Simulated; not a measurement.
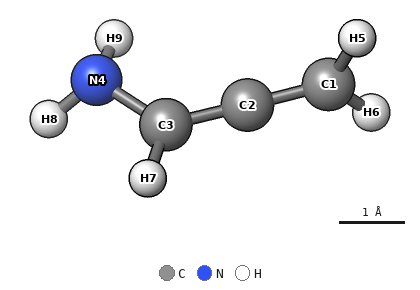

**Figure 1.** The structure as given in the input (ball-and-stick view, seen at a tilt; atoms are numbered from 1 in the order of the input).

Single-point calculation, with input and output: C₃H₅N

System: C₃H₅N.
Method: RKS PBE0-D4/def2-TZVPP.

The geometry comes from this level: PBE0-D4/def2-TZVP.

The input:
```yaml
crystal:
  periodic: [false, false, false]
  atoms:
    - {symbol: C, position_ang: [-0.334510, 1.547146, -1.012903]}
    - {symbol: C, position_ang: [0.005074, 0.396363, -0.508466]}
    - {symbol: C, position_ang: [0.390794, -0.745854, -0.003544]}
    - {symbol: N, position_ang: [0.282259, -1.146550, 1.332001]}
    - {symbol: H, position_ang: [0.330895, 2.407108, -0.974319]}
    - {symbol: H, position_ang: [-1.297213, 1.699167, -1.495804]}
    - {symbol: H, position_ang: [0.910659, -1.451993, -0.646051]}
    - {symbol: H, position_ang: [0.066343, -2.126480, 1.437663]}
    - {symbol: H, position_ang: [-0.354302, -0.578906, 1.871423]}
basis:
  gaussian: {orbitals: def2-TZVPP}
hamiltonian: {xc: pbe0, dispersion: d4}
output: {orbitals: {seedname: orbitals}}
```

Command:
```bash
dft run in.yaml --threads 2 --pin off --events-out ev --progress --plain --max-ram 4352MiB
```

Output:
```
Functional definition: PBE0
  name "PBE0"
  cite "Adamo & Barone, J. Chem. Phys. 110, 6158 (1999) doi:10.1063/1.478522"
  cite "Perdew, Burke & Ernzerhof, Phys. Rev. Lett. 77, 3865 (1996) doi:10.1103/PhysRevLett.77.3865"
  parent pbe
  parameter a = 0.25
  parameter kappa = 0.804
  parameter beta = 0.06672455060314922
  exchange = (1 - a)*pbe_x(kappa = kappa, mu = beta*pi^2/3) + a*exact_x
  correlation = pbe_c(beta = beta)
990 factors; their error is unknown
mean field evaluation 1: about -4669.0629 eV, gradient 5.9e1 eV
mean field evaluation 2: about -4667.4116 eV, gradient 6.4e1 eV
mean field evaluation 4: about -4676.7196 eV, gradient 3.8e0 eV
mean field evaluation 8: about -4676.7606 eV, gradient 4.6e-1 eV
mean field evaluation 16: about -4676.7609 eV, gradient 3.4e-5 eV
mean field -4676.76093673 eV, -171.8677944026 hartree, gradient 3.4e-5 eV, S^2 0.000000; 0 other end points of the search recorded, 0 dependent functions left out
reference -4676.76096460 eV, -171.8677954268 hartree; 15, 15 occupied and 179, 179 virtual orbitals, 990 factors
Total energy: -4676.86844016 eV, -171.8717450806 hartree
```

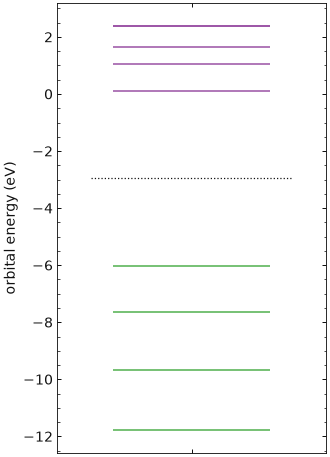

**Figure 2.** Orbital energies near the frontier; the dotted line parts filled from empty levels, and levels within 0.02 eV of each other stand side by side. Highest filled −6.02 eV, lowest empty 0.11 eV, 6.13 eV apart.

Key numbers:

| quantity | value |
| --- | --- |
| outcome | converged |
| total energy | −4676.8684 eV |
| mean-field energy | −4676.7610 eV |
| dispersion energy | −0.1075 eV |
| SCF solution under orbital rotations | stable |
| HOMO | −6.02 eV |
| LUMO | 0.11 eV |
| hardware | 2 threads of Arm Neoverse V2, 23 GiB of memory available, shared host |
| wall time | 2.4 s (CPU time 4.6 s) |
| peak memory | 0.34 GiB |
